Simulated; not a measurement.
## Bands, cutoff and cost in G0W0 for PbI2 (P6_3mc)

Aim: see how the G0W0 gap of PbI2 (P6_3mc) on LDA moves with empty bands and screening cutoff, and what each rung costs.

Calculated with an electronic-structure code; G0W0 on LDA, plane waves, PAW.

### Step 1. The structure

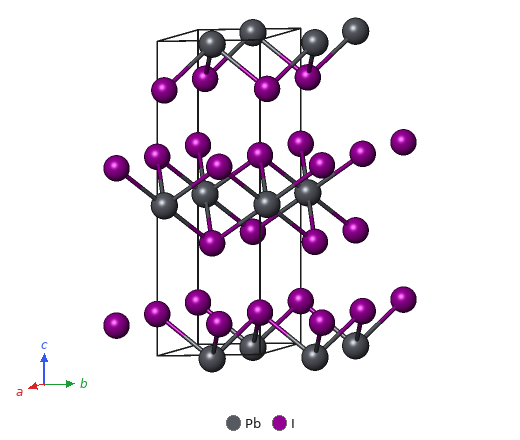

Start, viewed slightly off an axis; lead dark grey, iodine purple. 2×2×1 cells are drawn. Bonds to atoms that aren't drawn are left out. Some periodic images of atoms are drawn too.

The cell and positions come from the Crystallography Open Database and are kept as given unless a step says otherwise. This is not the form that PbI2 usually takes at ambient conditions. Spin-orbit coupling is left out unless a step names it. The default PAW set here is soft_2. Its files were made with PBE.

### Step 2. 207 empty bands, screening to 51 eV

Now the one-shot GW correction: screening in the RPA, then the self-energy of the levels asked for.

Input file input.yaml:

```yaml
crystal:
  lattice:
    - [4.557, 0.0, 0.0]
    - [-2.2785, 3.946477765, 0.0]
    - [0.0, 0.0, 13.958]
  atoms:
    - { symbol: Pb, position: [0.3333333333, 0.6666666667, 0.0] }
    - { symbol: Pb, position: [0.6666666667, 0.3333333333, 0.5] }
    - { symbol: I, position: [0.3333333333, 0.6666666667, 0.367] }
    - { symbol: I, position: [0.6666666667, 0.3333333333, 0.867] }
    - { symbol: I, position: [0.0, 0.0, 0.633] }
    - { symbol: I, position: [0.0, 0.0, 0.133] }
kpoints:
  mp_grid: { grid: [6, 6, 2] }
hamiltonian:
  xc: lda
scf:
  occupations: { method: fixed }
gw:
  n_empty_bands: 207
  ecut_chi: 51
  qp_bands: [v2, c2]
  qp_kpoints: band_edges
  screening: { model: contour_deformation }
```

Command:

```console
$ dft run input.yaml --threads 3 --pin off --max-ram 64512MiB --backend cuda --events-out ev --progress --plain --runs-dir out --devices 1 --max-vram 24GiB  # rebuilt from the run's record
```

Numbers of over 12 decimals in the logs are rounded to 6 here.

Output:

```text
GPUs: using 1 of 1 available (devices: 1).
Engine: dft, x86_64-unknown-linux-gnu
Pseudopotentials: kind: paw
Pseudopotential: Pb, paw, valence charge 14, recommended cutoff 420 eV (normal), Pb.paw
Pseudopotential: I, paw, valence charge 17, recommended cutoff 420 eV (normal), I.paw
Functional definition: SPW92
  exchange = slater_x
  correlation = pw_c
device memory: the entry about to start is reckoned to put 4.1 GiB on a device that reports 53.6 GiB free (of which the cap on the GPU budget leaves the run 24.0 GiB)
GPU FFT provider: cuFFT
GPU libraries: cuBLAS 13.8.2, cuFFT 12.4.0, cuSOLVER 12.3.4
Crystal: 6 atoms, lattice volume = 251.022 Å³
Basis set: ecut = 420 eV, 4937 PW (Γ)
Bands: 58, of which v1, the nominal top of the filled ones, is band 48 counted from 1 (47 counted from 0)
Symmetry: 12 space group operations
Space group: P63mc (ITA 186), of the structure as read, at distance tolerance 6.3e-5 Å
k-points: 14 of 72
Non-local potential: Pb, projectors of the file, l = 0: 2, l = 1: 2, l = 2: 2, l = 3: 2
Non-local potential: I, projectors of the file, l = 0: 2, l = 1: 2, l = 2: 2, l = 3: 2
PAW form: soft (Blöchl's): semilocal exchange-correlation on the pseudo side does not see the compensation charge
PAW frozen core: Pb, regenerated for the run's functional, and the local potential with it (the file was generated under x = pbe(κ = 0.804, μ = 0.219515), c = pbe(β = 0.066725))
PAW frozen core: I, regenerated for the run's functional, and the local potential with it (the file was generated under x = pbe(κ = 0.804, μ = 0.219515), c = pbe(β = 0.066725))
PAW one-centre angular grid: Pb, 590 points (default); XC on 64 Gauss nodes
PAW one-centre angular grid: I, 590 points (default); XC on 64 Gauss nodes
Initial density: superposition of atomic densities (neutral atoms: chi_scale 0, normalization atom), corrected by the library's trained network
Initial wavefunctions: pseudopotential atomic-orbital guess
GPU buffer pool allocated for 98304 grid points (all kernels)
GPU transforms: local potential and band sums: pruned to the plane-wave sphere, on 30×32×96
Functional: x = slater, c = lda
SCF iter   1: F=—  HF=-52631.618326 eV  |F-HF|=—  |Δ(HF+E_count)|=         —  Δρ=4.04e-3  dr2=3.33e-2  ethr=1.77e-3  ⟨swp⟩=5.0  Hψ=2776  notcnv=0  defer=106
preconditioner: auto → Resta (q_TF=auto, 2.324 Å⁻¹)  ε∞=2.7  [insulator: Δε(μ)=1.998 eV  Ē_g=13.300 eV  n_scr=52 (ndim 8)  ℏωp=17.5 eV  f_vac=0.120  ε∞_Penn≈2.7]
SCF iter   2: F=—  HF=-52631.607840 eV  |F-HF|=—  |Δ(HF+E_count)|=   1.05e-2  Δρ=2.17e-3  dr2=6.17e-3  ethr=3.47e-5  ⟨swp⟩=3.1  Hψ=1285  notcnv=0  defer=111
SCF iter   3: F=—  HF=-52631.606995 eV  |F-HF|=—  |Δ(HF+E_count)|=   8.45e-4  Δρ=3.63e-4  dr2=3.14e-4  ethr=6.43e-6  ⟨swp⟩=2.0  Hψ=1183  notcnv=0  defer=111
SCF iter   4: F=—  HF=-52631.606965 eV  |F-HF|=—  |Δ(HF+E_count)|=   3.06e-5  Δρ=1.03e-4  dr2=3.40e-5  ethr=3.28e-7  ⟨swp⟩=2.0  Hψ=1434  notcnv=0  defer=111
SCF iter   5: F=—  HF=-52631.606970 eV  |F-HF|=—  |Δ(HF+E_count)|=   5.77e-6  Δρ=2.31e-5  dr2=1.85e-6  ethr=3.54e-8  ⟨swp⟩=2.0  Hψ=950  notcnv=0  defer=108
SCF iter   6: F=—  HF=-52631.606971 eV  |F-HF|=—  |Δ(HF+E_count)|=   8.09e-7  Δρ=7.68e-6  dr2=2.52e-7  ethr=1.93e-9  ⟨swp⟩=2.0  Hψ=1434  notcnv=0  defer=108
SCF iter   7: F=-52631.606971 eV  HF=-52631.606971 eV  |F-HF|=1.08e-8  |Δ(HF+E_count)|=   9.20e-8  Δρ=2.34e-6  dr2=3.31e-8  ethr=1.04e-10  ⟨swp⟩=15.6  Hψ=3884  notcnv=0
SCF 1 converged in 7 iterations: F = -52631.606971 eV  dr2 = 3.31e-8
  greatest PAW one-centre occupation: 1.000 electrons in one spin orbital (limit 2), on the I atom at site 3 (counted from 0), in its partial waves of l = 2
device memory: the entry about to start is reckoned to put 5.1 GiB (of the 5.2 GiB reckoned in all, the device holds 0.1 GiB already) on a device that reports 53.4 GiB free (of which the cap on the GPU budget leaves the run 23.9 GiB)
NSCF: frozen V_eff on 14 k-points
the band table was solved once the SCF had ended and its energy, with any forces and stress, was formed, with the checks that follow a solve (3513 applications of the Hamiltonian). They found nothing against the state; the energy, forces and stress were not computed again (output.eigenvalues in the input reference)
device memory: the entry about to start is reckoned to put 5.2 GiB on a device that reports 53.5 GiB free (of which the cap on the GPU budget leaves the run 24.0 GiB)
NSCF: frozen V_eff on 14 k-points
G₀W₀ screening: q 1/14
[... further progress lines ...]
SCF converged after 7 iterations
Free energy (F): -52631.606971 eV
Harris-Foulkes:  -52631.606971 eV  (|F-HF|=1.08e-8)
Internal energy: -52631.606971 eV  (E = F + TS)
E sigma→0 (E₀):  -52631.606971 eV
Fermi energy:    4.856360 eV
--- Per-component energies (eV) ---
  E_band       = -1769.562935
  E_kinetic    = 1332.462810
  E_local      = -11014.980916  (includes V_loc(G=0)·N_el)
  E_nonlocal   = 363.953877
  E_hartree    = 5335.234576
  E_xc         = -947.654491
  E_vxc        = -781.472554  (∫ρ·V_xc dr)
  E_paw        = -38837.951333  (= ΣΔE_a)
  E_vpaw       = -2340.004232  (= ΣTr[D̂ρ^β])
  E_aug_tail   = 0.000309  (compensation charges beyond the density's cutoff)
  E_ewald      = -8865.641237
  E_core_change = 2.969433  (= ΣΔE_core)
  E_smearing   = -0.000000  (= −TS)
  E_closure    = -0.000000  (closes the sum)
  Σ components = -52631.606971   (vs F -52631.606971, Δ=0.00e0)
--- Band table (eV; the first three rows and the last of 14) ---
  k-point 0: bands = [... 44 lower, 4.1120, 4.1157, 4.1157, 4.8564, 6.8877, 7.1381, 7.9427, 7.9427, ... 6 higher]
  k-point 1: bands = [... 44 lower, 4.0476, 4.0476, 4.5634, 4.5634, 7.0138, 7.0138, 7.9916, 7.9916, ... 6 higher]
  k-point 2: bands = [... 44 lower, 4.1730, 4.2325, 4.5185, 4.6826, 7.3646, 7.6644, 8.0634, 8.1708, ... 6 higher]
  k-point 13: bands = [... 44 lower, 3.6816, 3.6816, 4.4486, 4.4486, 8.4663, 8.4663, 8.5255, 8.5255, ... 6 higher]
--- G₀W₀: contour deformation, 6 samples at zero and on the imaginary axis and 2 off it, 72 q-points, 207 empty bands' worth ---
  eigenvalues of the whole cell's RPA ε∞ on this k-mesh (on a slab, of 1 + 4πα/V) = 4.9149, 6.6391, 6.6391; static W/v taken at q = 0 is 0.163561
  bands read: the sum over 255 bands ends inside a degenerate multiplet in 8 slots, whose members it reads at an even weight; the widest, k=1: bands 253 to 256 (counted from 1) at 3/4 each
  gw.qp_kpoints: band_edges: 14 of 14 stored k-points solved, in 1 pass; an edge of the gap read off the rows below is read off those points alone
    ik  band        ε_KS         Σx   Σc(E_QP)       V_xc       Z   E_QP_lin       E_QP  E_QP is
     0    47      4.1157   -17.4613     2.2377   -15.0299  0.7525     3.9213     3.9220  root
     0    48      4.8564   -17.2910     1.5767   -15.7101  0.7692     4.8522     4.8522  root
     0    49      6.8877    -7.5313    -3.1758   -11.5434  0.7971     7.7341     7.7240  root
     0    50      7.1381    -7.6717    -3.1400   -11.6171  0.7928     7.9531     7.9435  root
     1    47      4.5634   -17.1061     1.7215   -15.3452  0.7639     4.5241     4.5241  root
     1    48      4.5634   -17.1061     1.7215   -15.3452  0.7639     4.5241     4.5241  root
     1    49      7.0138    -7.6404    -3.1428   -11.6002  0.7950     7.8402     7.8306  root
     1    50      7.0138    -7.6404    -3.1428   -11.6002  0.7950     7.8402     7.8306  root
     2    47      4.5185   -17.0996     1.7728   -15.2591  0.7629     4.4508     4.4509  root
     2    48      4.6826   -17.2721     1.7210   -15.5106  0.7651     4.6420     4.6420  root
     2    49      7.3646    -7.7921    -3.1979   -11.8492  0.7925     8.2351     8.2238  root
     2    50      7.6644    -8.2547    -3.2126   -12.3413  0.7861     8.5510     8.5383  root
     3    47      4.6274   -17.1741     1.7358   -15.3855  0.7644     4.5746     4.5747  root
     3    48      4.6274   -17.1741     1.7358   -15.3855  0.7644     4.5746     4.5747  root
     3    49      7.5179    -8.1534    -3.1829   -12.2073  0.7893     8.4009     8.3889  root
     3    50      7.5179    -8.1534    -3.1829   -12.2073  0.7893     8.4009     8.3889  root
     4    47      4.2282   -17.1368     2.0674   -14.9115  0.7552     4.0698     4.0703  root
     4    48      4.4707   -16.7294     1.7095   -14.9370  0.7640     4.3876     4.3877  root
     4    49      7.4614    -8.0131    -3.1495   -12.0174  0.7919     8.3273     8.3162  root
     4    50      7.9895    -8.3521    -3.2455   -12.4863  0.7835     8.8921     8.8781  root
     5    47      4.3128   -16.8393     1.8565   -14.8660  0.7598     4.1958     4.1961  root
     5    48      4.3128   -16.8393     1.8565   -14.8660  0.7598     4.1958     4.1961  root
     5    49      7.7390    -8.2006    -3.1924   -12.2627  0.7877     8.6210     8.6086  root
     5    50      7.7390    -8.2006    -3.1924   -12.2627  0.7877     8.6210     8.6086  root
[...]
12    47      4.5892   -17.2599     1.8209   -15.3605  0.7628     4.5106     4.5108  root
    12    48      4.5892   -17.2599     1.8209   -15.3605  0.7628     4.5106     4.5108  root
    12    49      8.0491    -8.1228    -3.2319   -12.2412  0.7857     8.9489     8.9356  root
    12    50      8.3677    -8.3938    -3.3009   -12.6116  0.7806     9.3003     9.2846  root
    13    47      4.4486   -16.8651     1.7846   -14.9900  0.7621     4.3579     4.3581  root
    13    48      4.4486   -16.8651     1.7846   -14.9900  0.7621     4.3579     4.3581  root
    13    49      8.4663    -8.7450    -3.2917   -12.9686  0.7786     9.4148     9.3981  root
    13    50      8.4663    -8.7450    -3.2917   -12.9686  0.7786     9.4148     9.3981  root
```

It took 30 s on 1 × NVIDIA H100 80GB HBM3 (shared by 3 runs) with 3 threads of AMD EPYC 7R13 (Zen 3), shared host; peak memory 1.6 GiB; 43 s of CPU time.

Numbers from this step:

```
bands summed                                 : 255
RPA ε∞ on this mesh (eigenvalues)            : 4.915, 6.639, 6.639
plane waves in the screening matrix          : 227
q-points in the mesh                         : 72
G0W0 gap on the mesh                         : 2.872 eV
k of the valence top                         : 0, 0, 0
k of the conduction bottom                   : 0, 0, 0
starting gap on the mesh                     : 2.031 eV
Z at the valence top                         : 0.7692
Z at the conduction bottom                   : 0.7971
least direct G0W0 gap on the computed points : 2.872 eV
```

The gap on the mesh goes from 2.03 eV to 2.87 eV, a correction of +0.84 eV. Between the two edge states, bare exchange in place of the xc potential would open the gap by 5.59 eV, and correlation takes back 4.75 eV.

### Step 3. 587 empty bands, screening to 102 eV

Bands and screening cutoff are moved together, since each hides the error of the other.

input.yaml: that of step 2 with these lines changed.

```diff
@@ -19,4 +19,4 @@
 gw:
-  n_empty_bands: 207
-  ecut_chi: 51
+  n_empty_bands: 587
+  ecut_chi: 102
   qp_bands: [v2, c2]
```

Output:

```text
GPUs: using 1 of 1 available (devices: 1).
[...]
GPU FFT provider: cuFFT
GPU libraries: cuBLAS 13.8.2, cuFFT 12.4.0, cuSOLVER 12.3.4
Crystal: 6 atoms, lattice volume = 251.022 Å³
Basis set: ecut = 420 eV, 4937 PW (Γ)
Bands: 58, of which v1, the nominal top of the filled ones, is band 48 counted from 1 (47 counted from 0)
Symmetry: 12 space group operations
[...]
k-points: 14 of 72
[...]
GPU buffer pool allocated for 98304 grid points (all kernels)
[...]
SCF iter   1: F=—  HF=-52631.618326 eV  |F-HF|=—  |Δ(HF+E_count)|=         —  Δρ=4.04e-3  dr2=3.33e-2  ethr=1.77e-3  ⟨swp⟩=5.0  Hψ=2776  notcnv=0  defer=106
[...]
SCF iter   7: F=-52631.606971 eV  HF=-52631.606971 eV  |F-HF|=1.08e-8  |Δ(HF+E_count)|=   9.20e-8  Δρ=2.34e-6  dr2=3.31e-8  ethr=1.04e-10  ⟨swp⟩=15.6  Hψ=3884  notcnv=0
SCF 1 converged in 7 iterations: F = -52631.606971 eV  dr2 = 3.31e-8
[...]
NSCF: frozen V_eff on 14 k-points
[...]
G₀W₀ screening: q 1/14
[... further progress lines ...]
SCF converged after 7 iterations
Free energy (F): -52631.606971 eV
[...]
Internal energy: -52631.606971 eV  (E = F + TS)
E sigma→0 (E₀):  -52631.606971 eV
Fermi energy:    4.856360 eV
[...]
--- Band table (eV; the first three rows and the last of 14) ---
  k-point 0: bands = [... 44 lower, 4.1120, 4.1157, 4.1157, 4.8564, 6.8877, 7.1381, 7.9427, 7.9427, ... 6 higher]
  k-point 1: bands = [... 44 lower, 4.0476, 4.0476, 4.5634, 4.5634, 7.0138, 7.0138, 7.9916, 7.9916, ... 6 higher]
  k-point 2: bands = [... 44 lower, 4.1730, 4.2325, 4.5185, 4.6826, 7.3646, 7.6644, 8.0634, 8.1708, ... 6 higher]
  k-point 13: bands = [... 44 lower, 3.6816, 3.6816, 4.4486, 4.4486, 8.4663, 8.4663, 8.5255, 8.5255, ... 6 higher]
[...]
0    47      4.1157   -17.4613     1.8554   -15.0299  0.7476     3.5327     3.5397  root
     0    48      4.8564   -17.2910     1.1480   -15.7101  0.7643     4.4205     4.4235  root
     0    49      6.8877    -7.5313    -3.4389   -11.5434  0.7957     7.4654     7.4609  root
     0    50      7.1381    -7.6717    -3.4104   -11.6171  0.7910     7.6771     7.6731  root
     1    47      4.5634   -17.1061     1.3120   -15.3452  0.7593     4.1111     4.1146  root
     1    48      4.5634   -17.1061     1.3120   -15.3452  0.7593     4.1111     4.1146  root
     1    49      7.0138    -7.6404    -3.4106   -11.6002  0.7934     7.5670     7.5628  root
     1    50      7.0138    -7.6404    -3.4106   -11.6002  0.7934     7.5670     7.5628  root
[...]
13    47      4.4486   -16.8651     1.3911   -14.9900  0.7576     3.9603     3.9647  root
    13    48      4.4486   -16.8651     1.3911   -14.9900  0.7576     3.9603     3.9647  root
    13    49      8.4663    -8.7450    -3.6190   -12.9686  0.7759     9.0774     9.0709  root
    13    50      8.4663    -8.7450    -3.6190   -12.9686  0.7759     9.0774     9.0709  root
```

Elapsed: 98 s, on 1 × NVIDIA H100 80GB HBM3 (shared by 3 runs) with 3 threads; peak memory 2.9 GiB; 2.5 min of CPU time.

Numbers from this step:

```yaml
bands_summed: 635
rpa_eps_infinity_on_this_mesh_eigenvalues: 4.909, 6.612, 6.612
plane_waves_in_the_screening_matrix: 587
q_points_in_the_mesh: 72
g0w0_gap_on_the_mesh: 3.037 eV
k_of_the_valence_top: 0, 0, 0
k_of_the_conduction_bottom: 0, 0, 0
starting_gap_on_the_mesh: 2.031 eV
z_at_the_valence_top: 0.7643
z_at_the_conduction_bottom: 0.7957
least_direct_g0w0_gap_on_the_computed_points: 3.037 eV
```

Against the run with 6×6×2 mesh, 207 empty bands, screening to 51 eV, the gap moves by +0.17 eV.

### Step 4. 1263 empty bands, screening to 170 eV

input.yaml: that of step 3 with these lines changed.

```diff
@@ -19,4 +19,4 @@
 gw:
-  n_empty_bands: 587
-  ecut_chi: 102
+  n_empty_bands: 1263
+  ecut_chi: 170.0
   qp_bands: [v2, c2]
```

Output:

```text
GPUs: using 1 of 1 available (devices: 1).
[...]
GPU FFT provider: cuFFT
GPU libraries: cuBLAS 13.8.2, cuFFT 12.4.0, cuSOLVER 12.3.4
Crystal: 6 atoms, lattice volume = 251.022 Å³
Basis set: ecut = 420 eV, 4937 PW (Γ)
Bands: 58, of which v1, the nominal top of the filled ones, is band 48 counted from 1 (47 counted from 0)
Symmetry: 12 space group operations
[...]
k-points: 14 of 72
[...]
1    50      7.0138    -7.6404    -3.5365   -11.6002  0.7929     7.4393     7.4369  root
[...]
13    47      4.4486   -16.8651     1.1917   -14.9900  0.7568     3.7562     3.7652  root
    13    48      4.4486   -16.8651     1.1917   -14.9900  0.7568     3.7562     3.7652  root
    13    49      8.4663    -8.7450    -3.7678   -12.9686  0.7752     8.9257     8.9221  root
    13    50      8.4663    -8.7450    -3.7678   -12.9686  0.7752     8.9257     8.9221  root
[key lines of the parts left out:]
SCF converged after 7 iterations
Free energy (F): -52631.606971 eV
Fermi energy:    4.856360 eV
```

The job ended after 2.4 min (1 × NVIDIA H100 80GB HBM3 (shared by 3 runs) with 3 threads; peak memory 6.9 GiB; 4.2 min of CPU time).

Numbers from this step:

```
bands summed                                 : 1311
RPA ε∞ on this mesh (eigenvalues)            : 4.907, 6.608, 6.608
plane waves in the screening matrix          : 1265
G0W0 gap on the mesh                         : 3.128 eV
k of the valence top                         : 0, 0, 0
k of the conduction bottom                   : 0, 0, 0
starting gap on the mesh                     : 2.031 eV
least direct G0W0 gap on the computed points : 3.128 eV
```

Against the run with 6×6×2 mesh, 587 empty bands, screening to 102 eV, the gap moves by +0.09 eV.

(Continued in part 2 of 2.)

[Paths, hosts, dates, memory and timing lines, banners, echoed tables and standing remarks are left out of the program output.]

[Logs are printed without paths, hosts, clocks, repeated set-up lines and the standing remarks that a program may print on its own settings, such as how far it seeks lower states.]

[Runs of the session that timed out or met a known fault of the program may be left out.]

[Cells called generated may have been cut or substituted from an entry of the Crystallography Open Database or the Materials Project.]

[Hosts, paths, dates, database ids (printed as entryN), source tags and the programs' standing remarks are cut or masked in the printed files.]
